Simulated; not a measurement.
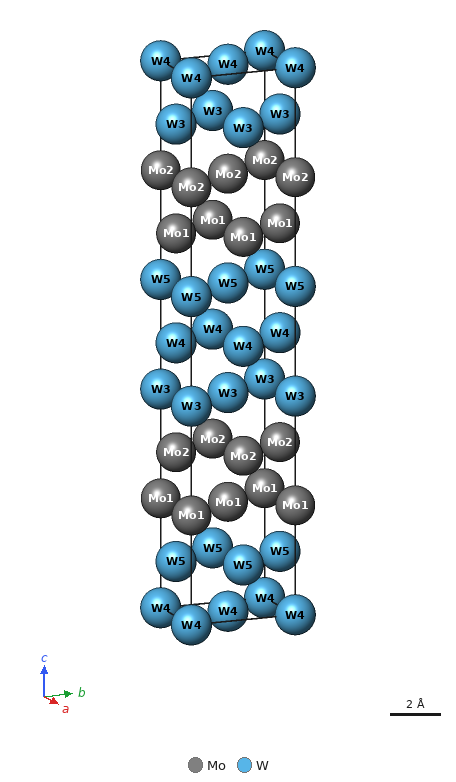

The input geometry (spheres-only view of the cell 4 times as large as that of the calculation, set on its symmetry axes, seen slightly off an axis; atoms are numbered from 1 in the order of the input). An atom can appear more than once, as a periodic image.

**Single-point calculation, with input and output: Mo₂W₃**

System: Mo₂W₃ (5 atoms in the cell).
Method: DFT, PBE, dispersion d4, plane waves, PAW, no spin polarisation.

The structure was made by a generator, so it may or may not be a known phase. Figures and captions count atoms from 1; the log counts them from 0 in places.

What the program printed:
```
basis.fft_grid_basis auto: the FFT boxes are laid along the combinations [[1, -1, 0], [0, 1, 0], [0, 0, 1]] of the cell's own vectors, 2.804, 11.560 and 2.804 Å long. The dense box has 20×80×20 points. Along the cell's own vectors, as sized, it would have 80×80×20, 4.00 times as many. basis.fft_grid_basis: typed keeps the cell's own vectors: state it where this run's energies or levels are differenced outside the engine with another run's, or held beside a run that keeps those vectors.
Engine: dft, aarch64-unknown-linux-gnu
Pseudopotentials: kind: paw
Pseudopotential: Mo, paw, valence charge 14, recommended cutoff 420 eV (normal), Mo.paw
Pseudopotential: W, paw, valence charge 14, recommended cutoff 420 eV (normal), W.paw
Functional definition: PBE
  parameter kappa = 0.804
  parameter beta = 0.06672455060314922
  exchange = pbe_x(kappa = kappa, mu = beta*pi^2/3)
  correlation = pbe_c(beta = beta)
Crystal: 5 atoms, lattice volume = 84.818 Å³
Basis set: ecut = 420 eV, 1669 PW (Γ), FFT grids on a1−a2, a2, a3, exchange–correlation on 40×160×40 points (8 copies of the dense FFT grid, shifted against one another)
Bands: 42, of which v1, the nominal top of the filled ones, is band 35 counted from 1 (34 counted from 0)
Symmetry: 8 space group operations
Space group: Fmmm (ITA 69), of the structure as read, at distance tolerance 4.4e-5 Å
k-points: 428 of 2744
Non-local potential: Mo, projectors of the file, l = 0: 3, l = 1: 2, l = 2: 2, l = 3: 1
Non-local potential: W, projectors of the file, l = 0: 3, l = 1: 2, l = 2: 2, l = 3: 1
PAW form: soft (Blöchl's): semilocal exchange-correlation on the pseudo side does not see the compensation charge
PAW one-centre angular grid: Mo, 590 points (default); XC on 64 Gauss nodes
PAW one-centre angular grid: W, 590 points (default); XC on 64 Gauss nodes
Initial density: superposition of atomic densities (neutral atoms: chi_scale 0, normalization atom), corrected by the library's trained network
Initial wavefunctions: pseudopotential atomic-orbital guess
Functional: x = pbe(κ = 0.804, μ = 0.2195149727645171), c = pbe(β = 0.06672455060314922)
SCF iter   1: F=—  HF=-41069.438312 eV  |F-HF|=—  |Δ(HF+E_count)|=         —  Δρ=3.43e-3  dr2=1.47e-1  ethr=1.77e-3  ⟨swp⟩=4.3  Hψ=66824  notcnv=0
preconditioner: auto → Kerker (q_TF=auto, 2.642 Å⁻¹)  [metal: Δε(μ)=0.002 eV  Ē_g=4.454 eV  σ=0.100 eV  W_gap=0.01  n_scr=24 (ndim 8)  ℏωp=22.1 eV  f_vac=0.000  D(μ)=3.36/eV (n_scr^D=24)]
SCF iter   2: F=—  HF=-41069.434481 eV  |F-HF|=—  |Δ(HF+E_count)|=   3.83e-3  Δρ=2.02e-3  dr2=6.08e-2  ethr=2.11e-4  ⟨swp⟩=1.0  Hψ=21400  notcnv=0  defer=1
SCF iter   3: F=—  HF=-41069.431783 eV  |F-HF|=—  |Δ(HF+E_count)|=   2.70e-3  Δρ=3.91e-4  dr2=8.00e-4  ethr=8.69e-5  ⟨swp⟩=1.4  Hψ=17707  notcnv=0  defer=1
SCF iter   4: F=—  HF=-41069.431657 eV  |F-HF|=—  |Δ(HF+E_count)|=   1.27e-4  Δρ=9.62e-5  dr2=5.75e-5  ethr=1.14e-6  ⟨swp⟩=2.1  Hψ=20728  notcnv=0  defer=1
SCF iter   5: F=—  HF=-41069.431632 eV  |F-HF|=—  |Δ(HF+E_count)|=   2.47e-5  Δρ=2.66e-5  dr2=1.98e-6  ethr=8.22e-8  ⟨swp⟩=2.1  Hψ=22820  notcnv=0  defer=2
SCF iter   6: F=-41069.431632 eV  HF=-41069.431632 eV  |F-HF|=5.94e-8  |Δ(HF+E_count)|=   1.34e-7  Δρ=5.37e-6  dr2=7.32e-8  ethr=1.43e-10  ⟨swp⟩=6.7  Hψ=79071  notcnv=0
SCF 1 converged in 6 iterations: F = -41069.431632 eV  dr2 = 7.32e-8
  greatest PAW one-centre occupation: 1.000 electrons in one spin orbital (limit 2), on the W atom at site 4 (counted from 0), in its partial waves of l = 0
SCF converged after 6 iterations
Free energy (F): -41069.431632 eV
Harris-Foulkes:  -41069.431632 eV  (|F-HF|=5.94e-8)
Internal energy: -41069.414079 eV  (E = F + TS)
E sigma→0 (E₀):  -41069.422856 eV
Entropy (-TS):   -0.017553 eV (-3.511 meV/atom)
Fermi energy:    20.291609 eV
--- Per-component energies (eV) ---
  E_band       = -474.816077
  E_kinetic    = 2216.089954
  E_local      = -3621.072029  (includes V_loc(G=0)·N_el)
  E_nonlocal   = 284.637968
  E_hartree    = 1236.852852
  E_xc         = -1162.686789
  E_vxc        = -1167.562819  (∫ρ·V_xc dr)
  E_paw        = -32088.257939  (= ΣΔE_a)
  E_vpaw       = -660.615810  (= ΣTr[D̂ρ^β])
  E_aug_tail   = -0.000102  (compensation charges beyond the density's cutoff)
  E_ewald      = -7931.811569
  E_disp       = -3.166425  (pairwise vdW)
  E_smearing   = -0.017553  (= −TS)
  E_closure    = -0.000000  (closes the sum)
  Σ components = -41069.431632   (vs F -41069.431632, Δ=0.00e0)
--- Forces (eV/Å), atoms counted from 1 ---
  atom   1  Mo     0.00000000     0.00000000    -0.00327361
  atom   2  Mo     0.00000000    -0.00000000     0.00327361
  atom   3  W      0.00000000    -0.00000000    -0.00128509
  atom   4  W      0.00000000     0.00000000     0.00000000
  atom   5  W      0.00000000     0.00000000     0.00128509
  max |Σ_I F_I| component: 4.34e-19 eV/Å
--- Stress (GPa, compression-positive) ---
      -20.369238       0.000000      -0.000000
        0.000000     -20.362132      -0.000000
       -0.000000      -0.000000     -20.404689
  P = ⅓ Tr σ = -20.3787 GPa (-203.787 kbar)
--- Band table (eV; the first three rows and the last of 428) ---
  k-point 0: bands = ["-53.9526", "-53.9169", "-53.8834", "-41.0220", "-40.9267", "-18.5392", "-18.1979", "-17.9485", "-17.8312", "-17.8218", "-17.7132", "-17.6704", "-17.6563", "-17.6562", "-15.2897", "-14.7517", "-14.7508", "-14.5765", "-14.5042", "-14.5014", "11.4690", "13.0020", "13.8278", "14.7124", "15.3333", "17.1706", "17.2771", "18.2610", "18.2799", "18.6881", "18.7447", "19.0541", "19.0581", "19.0664", "19.8504", "20.1419", "20.5900", "20.6572", "21.3193", "21.3994", "21.7702", "21.9701"]
  k-point 1: bands = ["-53.9493", "-53.9145", "-53.8818", "-41.0162", "-40.9232", "-18.5282", "-18.2036", "-17.9576", "-17.8835", "-17.7923", "-17.7379", "-17.6891", "-17.6760", "-17.6740", "-15.2818", "-14.8043", "-14.7187", "-14.5994", "-14.5252", "-14.5194", "11.6365", "13.1467", "13.9846", "14.8675", "15.4768", "17.1993", "17.3150", "18.2292", "18.3190", "18.5281", "18.5920", "18.9794", "19.0202", "19.2219", "19.5137", "19.8182", "20.7366", "20.9584", "21.2185", "21.2647", "21.7245", "21.8956"]
  k-point 2: bands = ["-53.9399", "-53.9076", "-53.8775", "-40.9996", "-40.9136", "-18.4980", "-18.2273", "-17.9927", "-17.9724", "-17.8305", "-17.7855", "-17.7302", "-17.7115", "-17.6919", "-15.2610", "-14.8891", "-14.7067", "-14.6908", "-14.5683", "-14.5396", "12.1146", "13.5371", "14.4044", "15.2886", "15.8612", "17.2561", "17.3885", "18.1809", "18.1928", "18.2653", "18.3814", "18.7541", "18.8401", "18.8880", "19.2070", "19.7054", "21.1062", "21.1232", "21.1608", "21.5214", "21.6189", "21.7167"]
  k-point 427: bands = ["-53.9526", "-53.9169", "-53.8834", "-41.0220", "-40.9267", "-18.5403", "-18.1950", "-17.9485", "-17.8311", "-17.8237", "-17.7132", "-17.6704", "-17.6563", "-17.6563", "-15.2890", "-14.7517", "-14.7513", "-14.5765", "-14.5042", "-14.5014", "11.5640", "12.6288", "14.2036", "14.7381", "15.3097", "17.0600", "17.6539", "17.6795", "18.7436", "18.7529", "18.8116", "18.8492", "18.9617", "19.0363", "19.3864", "19.5445", "21.0879", "21.4479", "21.4678", "21.7697", "21.9249", "21.9494"]
```

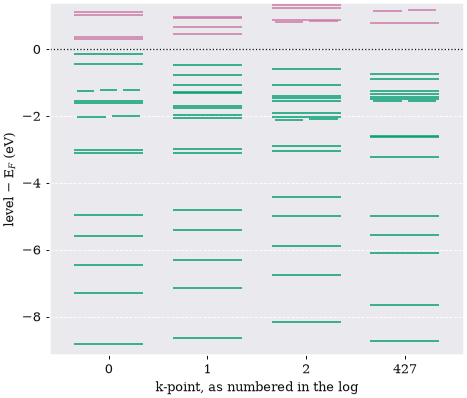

Kohn–Sham levels near the Fermi level (dotted) at the few k-points that the log prints; levels within 0.02 eV of each other stand side by side. The system is metallic on the full mesh.

The run was set up as follows.

The input:
```yaml
crystal:
  lattice:
    - [0.0, 2.2906372569, 11.4462681597]
    - [1.6174665888, 0.0, 11.4462681597]
    - [1.6174665888, 2.2906372569, 0.0]
  atoms:
    - { symbol: Mo, position: [0.2000466067, 0.2000466067, 0.7999533933] }
    - { symbol: Mo, position: [0.7999533933, 0.7999533933, 0.2000466067] }
    - { symbol: W, position: [0.3997545268, 0.3997545268, 0.6002454732] }
    - { symbol: W, position: [0.0, 0.0, 0.0] }
    - { symbol: W, position: [0.6002454732, 0.6002454732, 0.3997545268] }
basis:
  ecutwfc: 420
kpoints:
  mp_grid: { grid: [14, 14, 14] }
hamiltonian:
  xc: pbe
  dispersion: d4
scf:
  occupations: { method: gaussian, width: 0.1 }
output:
  forces: true
  eigenvalues: true
  stress: true
```

Command:
```bash
dft run input.yaml --threads 4 --pin off --max-ram 8192MiB --backend cpu --events-out ev --progress --plain --runs-dir out
```

Summary:

```json
{"quantity": "outcome", "value": "converged"}
{"quantity": "space group (tolerance 0.01 Å)", "value": "Fmmm (69)"}
{"quantity": "electrons treated", "value": "70"}
{"quantity": "free energy", "value": "−41069.4316 eV"}
{"quantity": "Fermi energy", "value": "20.292 eV"}
{"quantity": "gap on the k-point mesh", "value": "none (metallic)"}
{"quantity": "pressure", "value": "−20.38 GPa"}
{"quantity": "largest force (length of the vector)", "value": "0.003 eV/Å"}
{"quantity": "hardware", "value": "4 threads of Arm Neoverse V2, 24 GiB of memory available, shared host"}
{"quantity": "wall time", "value": "13 s (CPU time 50 s)"}
{"quantity": "peak memory", "value": "1.2 GiB"}
```

Remarks:

Settings chosen away from the usual ones: hamiltonian.dispersion set to d4. Spin–orbit coupling is left out, which matters for W. The cell is under a tension of 20 GPa at this level, so it is not at its equilibrium volume.
